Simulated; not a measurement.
Single-point calculation of GaAs

The run: single-point calculation of GaAs (F-43m, 2 atoms in the cell). Method and program: DFT PBEsol, scalar-relativistic, plane waves, PAW, no spin polarisation.

The structure derives from a Materials Project entry.

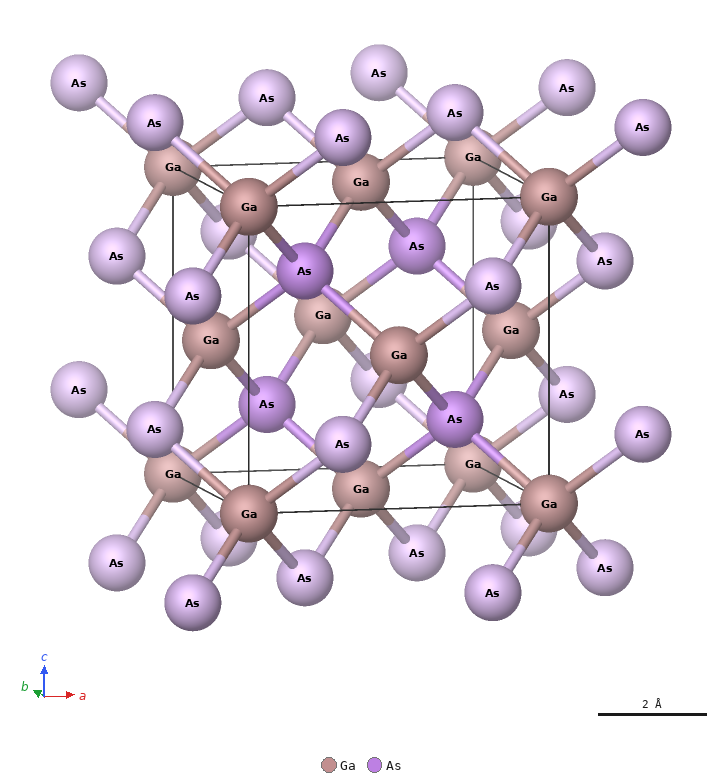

Figure 1. The structure (ball-and-stick view of the cell 4 times as large as that of the calculation, set on its symmetry axes, seen slightly off an axis; neighbours outside the cell are drawn fainter). An atom can appear more than once, as a periodic image. Near neighbours in the periodic cell (some may lie outside the picture): Ga has 4 As at 2.49 Å; As has 4 Ga at 2.49 Å.

Input file:
```yaml
crystal:
  lattice:
    - [0.0, 2.8750910496, 2.8750910496]
    - [2.8750910496, 0.0, 2.8750910496]
    - [2.8750910496, 2.8750910496, 0.0]
  atoms:
    - { symbol: Ga, position: [0.0, 0.0, 0.0] }
    - { symbol: As, position: [0.25, 0.25, 0.25] }
basis:
  ecutwfc: 420
kpoints:
  mp_grid: { grid: [6, 6, 6] }
hamiltonian:
  xc: pbesol
scf:
  occupations: { method: gaussian, width: 0.1 }
output:
  forces: true
  stress: true
  eigenvalues: true
```

Command:
```bash
dft run input.yaml --threads 8 --pin off --max-ram 16384MiB --backend cpu --events-out ev --progress --plain --runs-dir out
```

Log:
```
Engine: dft, aarch64-unknown-linux-gnu
Pseudopotentials: kind: paw
Pseudopotential: Ga, paw, valence charge 13, recommended cutoff 420 eV (normal), Ga.paw
Pseudopotential: As, paw, valence charge 15, recommended cutoff 420 eV (normal), As.paw
Functional definition: PBEsol
  exchange = pbesol_x
  correlation = pbesol_c
Crystal: 2 atoms, lattice volume = 47.532 Å³
Basis set: ecut = 420 eV, 941 PW (Γ), exchange–correlation on 60×60×60 points (8 copies of the dense FFT grid, shifted against one another)
Bands: 18, of which v1, the nominal top of the filled ones, is band 14 counted from 1 (13 counted from 0)
Symmetry: 24 space group operations
Space group: F-43m (ITA 216), of the structure as read, at distance tolerance 3.6e-5 Å
k-points: 16 of 216 (time reversal used)
Non-local potential: Ga, projectors of the file, l = 0: 2, l = 1: 2, l = 2: 3, l = 3: 1
Non-local potential: As, projectors of the file, l = 0: 2, l = 1: 2, l = 2: 3, l = 3: 1
PAW form: soft (Blöchl's): semilocal exchange-correlation on the pseudo side does not see the compensation charge
PAW frozen core: Ga, regenerated for the run's functional, and the local potential with it (the file was generated under x = pbe(κ = 0.804, μ = 0.2195149727645171), c = pbe(β = 0.06672455060314922))
PAW frozen core: As, regenerated for the run's functional, and the local potential with it (the file was generated under x = pbe(κ = 0.804, μ = 0.2195149727645171), c = pbe(β = 0.06672455060314922))
PAW one-centre angular grid: Ga, 590 points (default); XC on 64 Gauss nodes
PAW one-centre angular grid: As, 590 points (default); XC on 64 Gauss nodes
Initial density: superposition of atomic densities (neutral atoms: chi_scale 0, normalization atom), corrected by the library's trained network
Initial wavefunctions: pseudopotential atomic-orbital guess
Functional: x = pbesol(κ = 0.804, μ = 0.12345679012345678), c = pbesol(β = 0.046)
SCF iter   1: F=—  HF=-8556.814624 eV  |F-HF|=—  |Δ(HF+E_count)|=         —  Δρ=2.92e-3  dr2=6.83e-3  ethr=1.77e-3  ⟨swp⟩=5.6  Hψ=1328  notcnv=0
preconditioner: auto → none  [insulator: Δε(μ)=0.704 eV  Ē_g=15.161 eV  σ=0.100 eV  W_gap=0.54  n_scr=14 (ndim 8)  ℏωp=22.9 eV  f_vac=0.105  D(μ)=0.15/eV (n_scr^D=0)  ε∞_Penn≈3.3]
SCF iter   2: F=—  HF=-8556.811857 eV  |F-HF|=—  |Δ(HF+E_count)|=   2.77e-3  Δρ=1.04e-3  dr2=5.44e-4  ethr=2.44e-5  ⟨swp⟩=2.3  Hψ=529  notcnv=0
SCF iter   3: F=—  HF=-8556.811885 eV  |F-HF|=—  |Δ(HF+E_count)|=   2.80e-5  Δρ=4.05e-4  dr2=8.62e-5  ethr=1.94e-6  ⟨swp⟩=2.0  Hψ=433  notcnv=0
SCF iter   4: F=—  HF=-8556.811884 eV  |F-HF|=—  |Δ(HF+E_count)|=   1.44e-6  Δρ=1.88e-4  dr2=1.10e-5  ethr=3.08e-7  ⟨swp⟩=2.0  Hψ=433  notcnv=0
SCF iter   5: F=—  HF=-8556.811889 eV  |F-HF|=—  |Δ(HF+E_count)|=   5.24e-6  Δρ=3.66e-5  dr2=3.64e-7  ethr=3.95e-8  ⟨swp⟩=2.0  Hψ=433  notcnv=0
SCF iter   6: F=-8556.811889 eV  HF=-8556.811889 eV  |F-HF|=1.62e-10  |Δ(HF+E_count)|=   3.89e-7  Δρ=2.82e-6  dr2=2.67e-9  ethr=3.57e-10  ⟨swp⟩=5.2  Hψ=1163  notcnv=0
SCF 1 converged in 6 iterations: F = -8556.811889 eV  dr2 = 2.67e-9
  greatest PAW one-centre occupation: 0.999 electrons in one spin orbital (limit 2), on the As atom at site 1 (counted from 0), in its partial waves of l = 2
SCF converged after 6 iterations
Free energy (F): -8556.811889 eV
Harris-Foulkes:  -8556.811889 eV  (|F-HF|=1.62e-10)
Internal energy: -8556.811140 eV  (E = F + TS)
E sigma→0 (E₀):  -8556.811515 eV
Entropy (-TS):   -0.000749 eV (-0.375 meV/atom)
Fermi energy:    7.456696 eV
--- Per-component energies (eV) ---
  E_band       = -332.149697
  E_kinetic    = 218.138966
  E_local      = -3992.694020  (includes V_loc(G=0)·N_el)
  E_nonlocal   = -242.212246
  E_hartree    = 2001.083197
  E_xc         = -146.502596
  E_vxc        = -136.462260  (∫ρ·V_xc dr)
  E_paw        = -3743.007811  (= ΣΔE_a)
  E_vpaw       = -181.089673  (= ΣTr[D̂ρ^β])
  E_aug_tail   = -0.000107  (compensation charges beyond the density's cutoff)
  E_ewald      = -2653.445930
  E_core_change = 1.829407  (= ΣΔE_core)
  E_smearing   = -0.000749  (= −TS)
  E_closure    = 0.000000  (closes the sum)
  Σ components = -8556.811889   (vs F -8556.811889, Δ=0.00e0)
--- Forces (eV/Å), atoms counted from 1 ---
  atom   1  Ga     0.00000000    -0.00000000    -0.00000000
  atom   2  As    -0.00000000     0.00000000     0.00000000
  max |Σ_I F_I| component: 2.17e-16 eV/Å
--- Stress (GPa, compression-positive) ---
       -2.905629       0.000000      -0.000000
        0.000000      -2.905629       0.000000
       -0.000000       0.000000      -2.905629
  P = ⅓ Tr σ = -2.9056 GPa (-29.056 kbar)
--- Band table (eV; the first three rows and the last of 16) ---
  k-point 0: bands = ["-27.7195", "-27.7195", "-27.7195", "-27.7113", "-27.7113", "-7.3240", "-7.3240", "-7.3240", "-7.2566", "-7.2566", "-5.0118", "7.3879", "7.3879", "7.3879", "7.4574", "11.0660", "11.0660", "11.0660"]
  k-point 1: bands = ["-27.7195", "-27.7194", "-27.7194", "-27.7113", "-27.7113", "-7.3420", "-7.3190", "-7.3190", "-7.2568", "-7.2568", "-4.7138", "4.6559", "7.0332", "7.0332", "8.7577", "11.5825", "11.5825", "11.8481"]
  k-point 2: bands = ["-27.7194", "-27.7190", "-27.7190", "-27.7112", "-27.7112", "-7.3746", "-7.3106", "-7.3106", "-7.2553", "-7.2553", "-3.9492", "2.1489", "6.5191", "6.5191", "8.3868", "11.9993", "11.9993", "14.2813"]
  k-point 15: bands = ["-27.7197", "-27.7186", "-27.7181", "-27.7115", "-27.7108", "-7.4100", "-7.2936", "-7.2858", "-7.2689", "-7.2508", "-2.6803", "0.8987", "4.2311", "4.3732", "10.5675", "10.6895", "14.2267", "14.5473"]
```

Summary:

- outcome: converged
- space group (tolerance 0.01 Å): F-43m (216)
- electrons treated: 28
- free energy: −8556.8119 eV
- Fermi energy: 7.457 eV
- gap on the k-point mesh: 0.07 eV
- pressure: −2.91 GPa
- largest force (length of the vector): under 0.001 eV/Å
- hardware: 8 threads of Arm Neoverse V1, 24 GiB of memory available, shared host
- peak memory: 0.36 GiB
